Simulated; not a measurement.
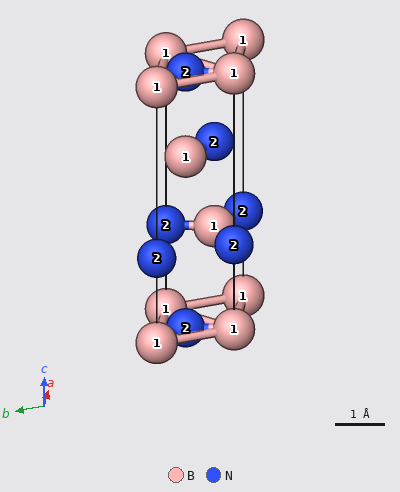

Figure 1. The structure (ball-and-stick view of the cell 3 times as large as that of the calculation, set on its symmetry axes, seen at an oblique angle; atoms are numbered from 1 in the order of the input).

Run report: BN, single-point calculation

The run: single-point calculation of BN (2 atoms in the cell). Method and program: DFT, PBE, dispersion d3bj, plane waves, PAW, no spin polarisation.

The structure derives from a Materials Project entry. Some settings of this run were made unusual or wrong on purpose. Figures and captions count atoms from 1; the log counts them from 0 in places.

Log:
```
Engine: dft, aarch64-unknown-linux-gnu
Pseudopotentials: kind: paw
Pseudopotential: B, paw, valence charge 3, recommended cutoff 420 eV (normal), B.paw
Pseudopotential: N, paw, valence charge 5, recommended cutoff 420 eV (normal), N.paw
Functional definition: PBE
  parameter kappa = 0.804
  parameter beta = 0.06672455060314922
  exchange = pbe_x(kappa = kappa, mu = beta*pi^2/3)
  correlation = pbe_c(beta = beta)
Crystal: 2 atoms, lattice volume = 4.992 Å³
Basis set: ecut = 420 eV, 97 PW (Γ), exchange–correlation on 30×30×30 points (8 copies of the dense FFT grid, shifted against one another)
Bands: 8, of which v1, the nominal top of the filled ones, is band 4 counted from 1 (3 counted from 0)
Symmetry: 6 space group operations
Space group: R3m (ITA 160), of the structure as read, at distance tolerance 1.7e-5 Å
k-points: 189 of 1728 (time reversal used)
Non-local potential: B, projectors of the file, l = 0: 2, l = 1: 2, l = 2: 1
Non-local potential: N, projectors of the file, l = 0: 2, l = 1: 2, l = 2: 1
PAW form: soft (Blöchl's): semilocal exchange-correlation on the pseudo side does not see the compensation charge
PAW one-centre angular grid: B, 110 points (default); XC on 64 Gauss nodes
PAW one-centre angular grid: N, 110 points (default); XC on 64 Gauss nodes
Initial density: superposition of atomic densities (neutral atoms: chi_scale 0, normalization atom), corrected by the library's trained network
Initial wavefunctions: pseudopotential atomic-orbital guess
Functional: x = pbe(κ = 0.804, μ = 0.2195149727645171), c = pbe(β = 0.06672455060314922)
SCF iter   1: F=—  HF=-512.576546 eV  |F-HF|=—  |Δ(HF+E_count)|=         —  Δρ=1.21e-1  dr2=2.46e-1  ethr=1.77e-3  ⟨swp⟩=4.7  Hψ=9334  notcnv=0  defer=340
preconditioner: auto → none  [insulator: Δε(μ)=1.283 eV  Ē_g=35.829 eV  n_scr=0 (ndim 8)  ℏωp=47.0 eV  f_vac=0.000  ε∞_Penn≈2.7]
SCF iter   2: F=—  HF=-512.602493 eV  |F-HF|=—  |Δ(HF+E_count)|=   2.59e-2  Δρ=5.53e-2  dr2=4.15e-2  ethr=1.77e-3  ⟨swp⟩=2.2  Hψ=3496  notcnv=0  defer=373
SCF iter   3: F=—  HF=-512.635121 eV  |F-HF|=—  |Δ(HF+E_count)|=   3.26e-2  Δρ=6.79e-3  dr2=5.02e-4  ethr=5.19e-4  ⟨swp⟩=3.1  Hψ=2666  notcnv=0  defer=374
SCF iter   4: F=—  HF=-512.635626 eV  |F-HF|=—  |Δ(HF+E_count)|=   5.05e-4  Δρ=8.48e-4  dr2=1.42e-5  ethr=6.28e-6  ⟨swp⟩=3.2  Hψ=2682  notcnv=0  defer=375
SCF iter   5: F=—  HF=-512.635620 eV  |F-HF|=—  |Δ(HF+E_count)|=   6.48e-6  Δρ=1.33e-4  dr2=2.21e-7  ethr=1.78e-7  ⟨swp⟩=2.3  Hψ=2268  notcnv=0  defer=361
SCF iter   6: F=-512.635620 eV  HF=-512.635620 eV  |F-HF|=8.87e-12  |Δ(HF+E_count)|=   2.21e-7  Δρ=1.61e-5  dr2=4.35e-9  ethr=1.25e-9  ⟨swp⟩=7.4  Hψ=8398  notcnv=0
SCF 1 converged in 6 iterations: F = -512.635620 eV  dr2 = 4.35e-9
  greatest PAW one-centre occupation: 0.977 electrons in one spin orbital (limit 2), on the N atom at site 1 (counted from 0), in its partial waves of l = 1
```

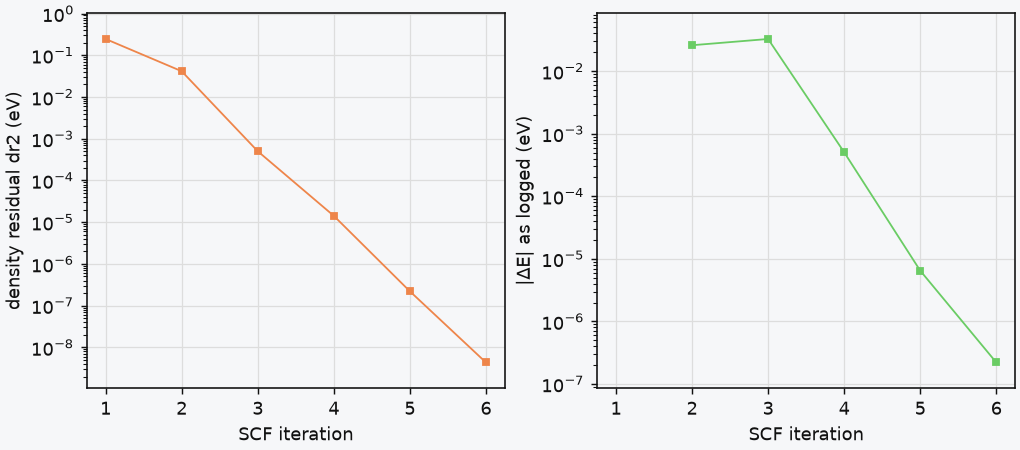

Figure 2. Convergence of the self-consistent field: density residual dr2 and size of the energy change against the SCF iteration. The residual falls at every step.

```
SCF converged after 6 iterations
Free energy (F): -512.635620 eV
Harris-Foulkes:  -512.635620 eV  (|F-HF|=8.87e-12)
Internal energy: -512.635620 eV  (E = F + TS)
E sigma→0 (E₀):  -512.635620 eV
Fermi energy:    29.192154 eV
--- Per-component energies (eV) ---
  E_band       = 128.965036
  E_kinetic    = 265.802162
  E_local      = -164.219436  (includes V_loc(G=0)·N_el)
  E_nonlocal   = 95.109085
  E_hartree    = 52.174866
  E_xc         = -108.059531
  E_vxc        = -134.822194  (∫ρ·V_xc dr)
  E_paw        = -220.286397  (= ΣΔE_a)
  E_vpaw       = -37.254796  (= ΣTr[D̂ρ^β])
  E_aug_tail   = 0.000157  (compensation charges beyond the density's cutoff)
  E_ewald      = -432.157440
  E_disp       = -0.999085  (pairwise vdW)
  E_smearing   = -0.000000  (= −TS)
  E_closure    = 0.000000  (closes the sum)
  Σ components = -512.635620   (vs F -512.635620, Δ=0.00e0)
--- Forces (eV/Å), atoms counted from 1 ---
  atom   1  B     -0.00000000     0.00000000     2.98770587
  atom   2  N      0.00000000    -0.00000000    -2.98801692
  max |Σ_I F_I| component: 3.11e-4 eV/Å
--- Stress (GPa, compression-positive) ---
     3043.998893      -0.000000      -0.000000
       -0.000000    3043.998893      -0.000002
       -0.000000      -0.000002     470.401364
  P = ⅓ Tr σ = 2186.1330 GPa (21861.330 kbar)
--- Band table (eV; the first three rows and the last of 189) ---
  k-point 0: bands = ["-2.2326", "20.5903", "29.1922", "29.1922", "41.1156", "50.5140", "50.5140", "58.4437"]
  k-point 1: bands = ["-1.9374", "20.8329", "28.0164", "28.3999", "41.2550", "51.3710", "52.0857", "56.6240"]
  k-point 2: bands = ["-1.0646", "21.5336", "25.0347", "26.5924", "42.1278", "50.9793", "54.6498", "56.2050"]
  k-point 188: bands = ["3.9602", "6.1887", "28.6955", "28.6955", "49.4951", "49.4951", "57.3166", "65.9080"]
```

The run was set up as follows.

Input:
```yaml
crystal:
  lattice:
    - [0.86745909, 0.50082774, 1.91522217]
    - [-0.86745909, 0.50082774, 1.91522217]
    - [0.0, -1.00165547, 1.91522217]
  atoms:
    - { symbol: B, position: [1.0009401607, 1.0009401607, 1.0009401607] }
    - { symbol: "N", position: [0.3314928393, 0.3314928393, 0.3314928393] }
basis:
  ecutwfc: 420
kpoints:
  mp_grid: { grid: [12, 12, 12] }
hamiltonian:
  xc: pbe
  dispersion: d3bj
scf:
  occupations: { method: fixed }
  max_iter: 75
output:
  forces: true
  eigenvalues: true
  stress: true
```

Launch command:
```bash
dft run input.yaml --threads 1 --pin off --max-ram 3072MiB --backend cpu --events-out ev --progress --plain --runs-dir out
```

Outcome:

- outcome: converged
- space group (tolerance 0.01 Å): R3m (160)
- electrons treated: 8
- free energy: −512.6356 eV
- Fermi energy: 29.192 eV
- gap on the k-point mesh: 1.07 eV
- pressure: 2186.13 GPa
- largest force (length of the vector): 2.988 eV/Å
- hardware: 1 thread of Arm Neoverse V2, 24 GiB of memory available, shared host
- wall time: 1.4 s
- peak memory: 0.24 GiB

Diagnosis:

A setting was made wrong on purpose: a lattice far too small (`crystal.lattice`). The atoms are squeezed together and the pressure is enormous. The program still converged, but the numbers can't be taken as results for the intended system.
